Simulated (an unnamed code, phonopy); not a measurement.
# AlNi: free energy at 300 K against volume, fitted and tested on a withheld row

The database entry behind the starting cell differs from later determinations by our own check (about 0.2 % short), so it need not match the best structure at ambient conditions.

System: AlNi, 1 Al and 1 Ni in the cell, space group Pm-3m. From the study “AlNi (Pm-3m): thermal expansion from first principles”.

Method: DFT PBE, scalar-relativistic, plane waves, PAW (unnamed code). C_P at room temperature is 94 % of the classical 3R an atom; C_V is 92 %, and the rest is expansion work. In this metal the study includes the electrons' free energy, which adds a term that grows with temperature, so the heat capacities need not level off at 3R. The run has no spin polarisation although the cell holds an element with an open d or f shell; a magnetic state could change the volume and the force constants.

The table, with one value held back:

| volume (Å³/atom) | free energy at 300 K (meV/atom) |
| --- | --- |
| 12.107 | 4.60 |
| 12.29 | ? |
| 12.344 | 3.53 |
| 12.585 | 6.67 |
| 12.831 | 13.79 |

Fit the rows given and predict the free energy at 300 K at volume = 12.29 Å³/atom.

**Law.** Energy against volume follows the Birch–Murnaghan form, which is a polynomial in the Eulerian strain: second order (which fixes B′ at 4), a parabola in t = (V/12.344)^(−2/3) − 1. In symbols, E = c0 + c1 t + c2 t², with free energy at 300 K in meV/atom.

**Fit.** Least squares on 4 rows gives c0 = 3.5409, c1 = -82.414 and c2 = 12573.2.

| volume (Å³/atom) | t | computed | fit | computed − fit |
| --- | --- | --- | --- | --- |
| 12.107 | 0.013008 | 4.60 | 4.596 | 0.004 |
| 12.344 | 0 | 3.53 | 3.541 | -0.011 |
| 12.585 | -0.012808 | 6.67 | 6.659 | 0.011 |
| 12.831 | -0.025466 | 13.79 | 13.794 | -0.004 |

The slope vanishes at t = 0.003277, so the minimum lies at V = 12.344 × (1 + t)^(−3/2) = 12.28 Å³/atom. There B = V d²E/dV² = (4/9)(1 + t)² (d²E/dt²) / V = 147 GPa.

**Prediction.** At volume = 12.29 Å³/atom, t = 0.0029271, so the law predicts 3.407 meV/atom. The computed value is 3.40 meV/atom, within one unit of its last digit of the prediction. The row lies between fitted rows, so this is an interpolation.

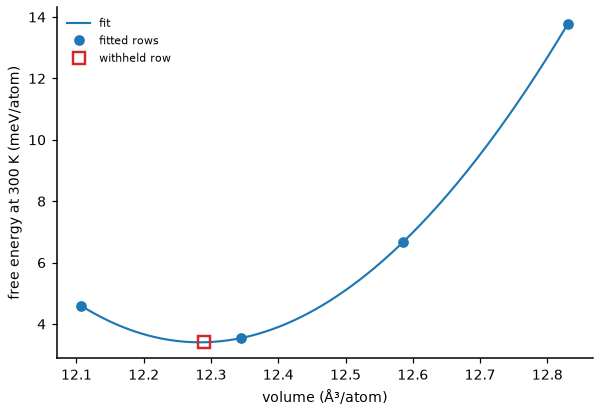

The rows, the fitted law and the withheld row.

Measured cost of this study's runs, whether or not they are used above (unnamed code, PBE, AlNi, 2 atoms, k-mesh 16×16×16), all on 8 threads of Arm Neoverse V2, shared host:

| run | cutoff | q-mesh | wall time |
| --- | --- | --- | --- |
| cell relaxation | 420 eV | – | 3.3 s |
| DFPT phonons and thermal expansion | 487.2 eV | 4×4×4 | 20 min |

[Hosts, paths, dates, database ids (printed as entryN), source tags and the programs' standing remarks are cut or masked in the printed files.]

[A step with changed settings may run another functional than the one named; its input shows which.]
